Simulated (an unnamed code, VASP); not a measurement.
## CrBr2: VASP beside the unnamed code

Wanted: the spread between two codes on one cell, functional and k mesh.

Program: the unnamed code. Level of theory: plane waves, with VASP 6.6.1 beside it; single point at PBEsol, single point at LDA and single point at RPBE. Results are calculated unless marked as measured.

### Step 1. Set-up

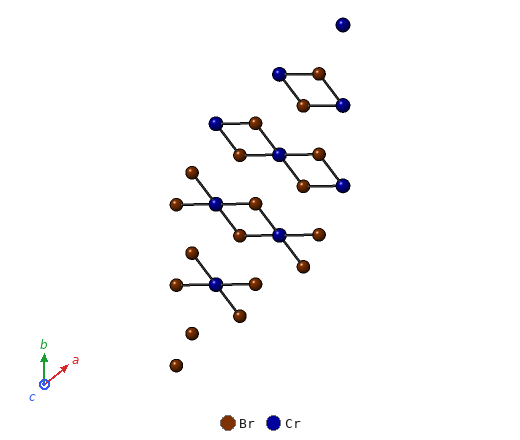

Start, viewed from above; bromine brown, chromium blue. 3×3×1 cells are drawn. Bonds to atoms that aren't drawn are left out.

The cell holds 3 atoms: 2 Br and 1 Cr. Cell: a = 4.168 Å, b = 4.168 Å, c = 18.016 Å, α = 90.0°, β = 90.0°, γ = 52.1°. It derives from CrBr2. Kind sheets cut from a layered crystal; sheets 1. Vacuum lies along c.

Coordinates:

```xyz
3
Lattice="4.1684 0.0000 0.0000 2.5597 3.2899 0.0000 0.0000 0.0000 18.0161" Properties=species:S:1:pos:R:3
Br    3.5396    1.7308   10.5161
Br    1.8826    0.9205    7.5000
Cr    6.0751    2.9706    9.0080
```

### Step 2. VASP: single point, PBEsol

With cell and atoms fixed, the geometry can't cause a difference; cores, projectors, grids and the points listed under the comparison can.

Lines of VASP's logs that name or quote its potential files are left out.

File INCAR:

```
SYSTEM = CrBr2
PREC = Normal
ENCUT = 350
EDIFF = 1E-06
NELM = 120
ISMEAR = 0
SIGMA = 0.05
LREAL = .FALSE.
ALGO = Normal
GGA = PS
NBANDS = 17
ISPIN = 2
MAGMOM = 0 0 3
LMAXMIX = 4
LORBIT = 11
LWAVE = .FALSE.
LCHARG = .FALSE.
KPAR = 4
IDIPOL = 3
LDIPOL = .TRUE.
DIPOL = 0.5 0.5 0.5
LVHAR = .TRUE.
LVACPOTAV = .TRUE.
NEDOS = 1500
```

File POSCAR:

```
CrBr2
1.0
    4.1683699850      0.0000000000      0.0000000000
    2.5597016450      3.2898686630      0.0000000000
    0.0000000000      0.0000000000     18.0160793074
Br Cr
2 1
Direct
    0.5260881120      0.5260881120      0.5837052070
    0.2798100870      0.2798100870      0.4162947930
    0.9029490990      0.9029490990      0.5000000000
```

File KPOINTS:

```
Automatic mesh
0
Gamma
8 8 1
0 0 0
```

Potentials, in the order of the species: Br and Cr (PBE family, release 64).

Launch:

```
mpirun -np 4 vasp_std
```

Numbers of over 12 decimals in the logs are rounded to 6 here.

Log:

```text
[banner, memory and clock lines left out]
running    4 mpi-ranks, on    1 nodes
 distrk:  each k-point on    1 cores,    4 groups
 distr:  one band on    1 cores,    1 groups

 POSCAR found type information on POSCAR BrCr
 POSCAR found :  2 types and       3 ions
|                                                                             |
|               ----> ADVICE to this user running VASP <----                  |
|                                                                             |
|     You enforced a specific xc type in the INCAR file but a different       |
|     [... a line on the potential file left out ...]
|     I HOPE YOU KNOW WHAT YOU ARE DOING!                                     |
|                                                                             |

 LDA part: xc-table for (Slater+PW92), standard interpolation
 POSCAR, INCAR and KPOINTS ok, starting setup
 FFT: planning ... GRIDC
 FFT: planning ... GRID_SOFT
 FFT: planning ... GRID
 WAVECAR not read
 entering main loop
       N       E                     dE             d eps       ncg     rms          rms(c)
DAV:   1     0.141778092920E+03    0.14178E+03   -0.51179E+03  1428   0.618E+02
DAV:   2     0.816113998678E+01   -0.13362E+03   -0.12610E+03  1711   0.172E+02
DAV:   3    -0.148310065697E+02   -0.22992E+02   -0.22481E+02  2073   0.783E+01
DAV:   4    -0.156471109124E+02   -0.81610E+00   -0.81425E+00  1760   0.193E+01
DAV:   5    -0.156724381846E+02   -0.25327E-01   -0.25316E-01  2085   0.307E+00    0.109E+01
DAV:   6    -0.154665190545E+02    0.20592E+00   -0.10125E+01  2074   0.332E+01    0.906E+00
DAV:   7    -0.152251726847E+02    0.24135E+00   -0.76736E-01  1999   0.167E+01    0.454E+00
DAV:   8    -0.151142783536E+02    0.11089E+00   -0.25021E-01  2032   0.417E+00    0.210E+00
DAV:   9    -0.150234535262E+02    0.90825E-01   -0.57790E-02  2077   0.241E+00    0.790E-01
DAV:  10    -0.151358418175E+02   -0.11239E+00   -0.15400E-02  1927   0.819E-01    0.432E-01
DAV:  11    -0.152682513014E+02   -0.13241E+00   -0.39037E-02  1610   0.827E-01    0.321E-01
DAV:  12    -0.153763365677E+02   -0.10809E+00   -0.37995E-02  1752   0.884E-01    0.160E-01
DAV:  13    -0.154346824816E+02   -0.58346E-01   -0.11146E-02  1731   0.402E-01    0.918E-02
DAV:  14    -0.154610150439E+02   -0.26333E-01   -0.43069E-03  1878   0.234E-01    0.365E-02
[...]
DAV:  18    -0.154620436734E+02   -0.18206E-03   -0.13656E-05  1869   0.156E-02    0.283E-03
DAV:  19    -0.154621213698E+02   -0.77696E-04   -0.53799E-06  1824   0.100E-02    0.196E-03
DAV:  20    -0.154621847751E+02   -0.63405E-04   -0.69825E-06  1710   0.982E-03    0.108E-03
DAV:  21    -0.154622091184E+02   -0.24343E-04   -0.18324E-06  1724   0.517E-03    0.644E-04
DAV:  22    -0.154622215170E+02   -0.12399E-04   -0.78463E-07  1490   0.344E-03    0.415E-04
DAV:  23    -0.154622264758E+02   -0.49588E-05   -0.36092E-07  1465   0.250E-03    0.228E-04
DAV:  24    -0.154622279556E+02   -0.14799E-05   -0.13673E-07  1377   0.169E-03    0.168E-04
DAV:  25    -0.154622287228E+02   -0.76711E-06   -0.29396E-08  1603   0.984E-04
|                                                                             |
|           W    W    AA    RRRRR   N    N  II  N    N   GGGG   !!!           |
|           W    W   A  A   R    R  NN   N  II  NN   N  G    G  !!!           |
|           W    W  A    A  R    R  N N  N  II  N N  N  G       !!!           |
|           W WW W  AAAAAA  RRRRR   N  N N  II  N  N N  G  GGG   !            |
|           WW  WW  A    A  R   R   N   NN  II  N   NN  G    G                |
|           W    W  A    A  R    R  N    N  II  N    N   GGGG   !!!           |
|                                                                             |
|     Did not find any points to average over, which means that no vacuum     |
|     field-free region was found. Please increase the size of  your cell     |
|     in the dimension of the dipole correction to obtain accurate            |
|     workfunction values.                                                    |
|                                                                             |

   1 F= -.15462229E+02 E0= -.15462229E+02  d E =-.114905E-10  mag=     4.0000
```

From OUTCAR (step 2):

```text
ion  position               nearest neighbor table
   1  0.526  0.526  0.584-   3 2.55   3 2.55
   2  0.280  0.280  0.416-   3 2.55   3 2.55
   3  0.903  0.903  0.500-   2 2.55   2 2.55   1 2.55   1 2.55

  LATTYP: Found a base centered orthorhombic cell.
 ALAT       =     3.6621099994
 B/A-ratio  =     2.0450882145
 C/A-ratio  =     4.9195898840

 Subroutine GETGRP returns: Found  4 space group operations
 (whereof  2 operations were pure point group operations)

The static configuration has the point symmetry C_1h.
 The point group associated with its full space group is C_2h.

 Found     21 irreducible k-points:

   k-points           NKPTS =     21   k-points in BZ     NKDIM =     21   number of bands    NBANDS=     17

   dimension x,y,z NGX =    20 NGY =   20 NGZ =   84
   dimension x,y,z NGXF=    40 NGYF=   40 NGZF=  168

   ENCUT  =  350.0 eV  25.72 Ry    5.07 a.u.   6.36  6.36 27.48*2*pi/ulx,y,z

   NELECT =      20.0000    total number of electrons

 k-points in reciprocal lattice and weights: Automatic mesh
   0.00000000  0.00000000  0.00000000       0.016
   0.12500000  0.00000000  0.00000000       0.062
   0.25000000  0.00000000  0.00000000       0.062
   0.37500000  0.00000000  0.00000000       0.062
   0.50000000  0.00000000  0.00000000       0.031
   0.12500000  0.12500000  0.00000000       0.031
   0.25000000  0.12500000  0.00000000       0.062
   0.37500000  0.12500000  0.00000000       0.062
   0.50000000  0.12500000  0.00000000       0.062
[...]
-0.37500000  0.37500000  0.00000000       0.031
   0.50000000  0.50000000  0.00000000       0.016

 dipolmoment           0.000000      0.000000      0.000001 electrons x Angstroem

 average (electrostatic) potential at core
       1 -68.8370       2 -68.8371       3 -50.6460

 E-fermi :  -2.4734

 spin component 1
 k-point     1 :       0.0000    0.0000    0.0000
  band No.  band energies     occupation
    ...
      8      -5.0853      1.00000
      9      -4.1559      1.00000
     10      -3.7237      1.00000
     11      -3.6007      1.00000
     12      -2.7485      1.00000
     13      -1.7483      0.00000
     14       0.1953      0.00000
     15       0.9658      0.00000
     16       2.1516      0.00000
     17       2.3031      0.00000

 k-point     2 :       0.1250    0.0000    0.0000
  band No.  band energies     occupation
    ...
      8      -5.3080      1.00000
      9      -3.8767      1.00000
     10      -3.6898      1.00000
     11      -3.4761      1.00000
     12      -2.8546      1.00000
     13      -2.0419      0.00000
     14       0.7110      0.00000
     15       1.4444      0.00000
     16       2.3625      0.00000
     17       2.4943      0.00000

 k-point     3 :       0.2500    0.0000    0.0000
  band No.  band energies     occupation
    ...
      8      -5.4748      1.00000
      9      -3.7301      1.00000
     10      -3.6553      1.00000
     11      -3.3487      1.00000
     12      -2.9481      1.00000
     13      -2.1895      0.00000
     14       1.5745      0.00000
     15       1.8873      0.00000
     16       2.8322      0.00000
     17       2.9391      0.00000

 k-point     4 :       0.3750    0.0000    0.0000
  band No.  band energies     occupation
    ...
      8      -5.6284      1.00000
      9      -3.7882      1.00000
     10      -3.6725      1.00000
     11      -3.4521      1.00000
     12      -2.7871      1.00000
     13      -1.9526      0.00000
     14       1.4271      0.00000
     15       1.6362      0.00000
     16       3.5216      0.00000
     17       3.7439      0.00000

 k-point     5 :       0.5000    0.0000    0.0000
  band No.  band energies     occupation
    ...
      8      -5.6074      1.00000
      9      -3.8587      1.00000
     10      -3.7200      1.00000
     11      -3.4900      1.00000
     12      -2.7047      1.00000
     13      -1.7897      0.00000
     14       1.2101      0.00000
     15       1.4207      0.00000
     16       3.8172      0.00000
     17       4.2854      0.00000

 k-point     6 :       0.1250    0.1250    0.0000
  band No.  band energies     occupation
    ...
      8      -5.1673      1.00000
      9      -4.1599      1.00000
     10      -3.6779      1.00000
     11      -3.3725      1.00000
     12      -2.9300      1.00000
     13      -1.7610      0.00000
     14       0.5187      0.00000
     15       1.5690      0.00000
     16       2.2165      0.00000
     17       2.4573      0.00000

  Total       -1.1951959     -1.6471551     -1.1842390      0.2904413     -0.1584444     -0.3240327
  in kB       -7.7507649    -10.6816899     -7.6797105      1.8834926     -1.0275010     -2.1013302
  external PRESSURE =      -8.7040551 kB  Pullay stress =       0.0000000 kB

  energy-cutoff  :      350.00
  volume of cell :      247.06
      direct lattice vectors                 reciprocal lattice vectors
     4.168369985  0.000000000  0.000000000     0.239901929 -0.186657106  0.000000000
     2.559701645  3.289868663  0.000000000     0.000000000  0.303963502  0.000000000
     0.000000000  0.000000000 18.016079307     0.000000000  0.000000000  0.055505972

 POSITION                                       TOTAL-FORCE (eV/Angst)
 -----------------------------------------------------------------------------------
      3.53956      1.73076     10.51608        -0.107573     -0.052601     -0.376088
      1.88258      0.92054      7.50000         0.107573      0.052601      0.376088
      6.07511      2.97058      9.00804         0.000000      0.000000      0.000000
 -----------------------------------------------------------------------------------
    total drift:                                0.000107      0.000052      0.000076

  FREE ENERGIE OF THE ION-ELECTRON SYSTEM (eV)
  ---------------------------------------------------
  free  energy   TOTEN  =       -15.4622287228 eV

  energy  without entropy=      -15.4622287227  energy(sigma->0) =      -15.46222872

 vacuum level on the upper side and lower side of the slab         2.395         2.394

 total charge
# of ion       s       p       d       tot
------------------------------------------
    1        1.603   3.222   0.020   4.845
    2        1.603   3.222   0.020   4.845
    3        0.283   0.310   4.241   4.833
--------------------------------------------------
tot          3.489   6.754   4.281  14.524

 magnetization (x)
# of ion       s       p       d       tot
------------------------------------------
    1        0.000  -0.039   0.009  -0.029
    2        0.000  -0.039   0.009  -0.029
    3        0.058   0.034   3.662   3.754
--------------------------------------------------
tot          0.059  -0.045   3.681   3.695

[... 6 further parts left out ...]
```

(Continued in part 2 of 3.)

[Lines on the potential files, build, host, timing and source positions are cut from VASP's logs without a mark.]

[Logs are printed without paths, hosts, clocks, repeated set-up lines and the standing remarks that a program may print on its own settings, such as how far it seeks lower states.]

[Hosts, paths, dates, database ids (printed as entryN), source tags and the programs' standing remarks are cut or masked in the printed files.]
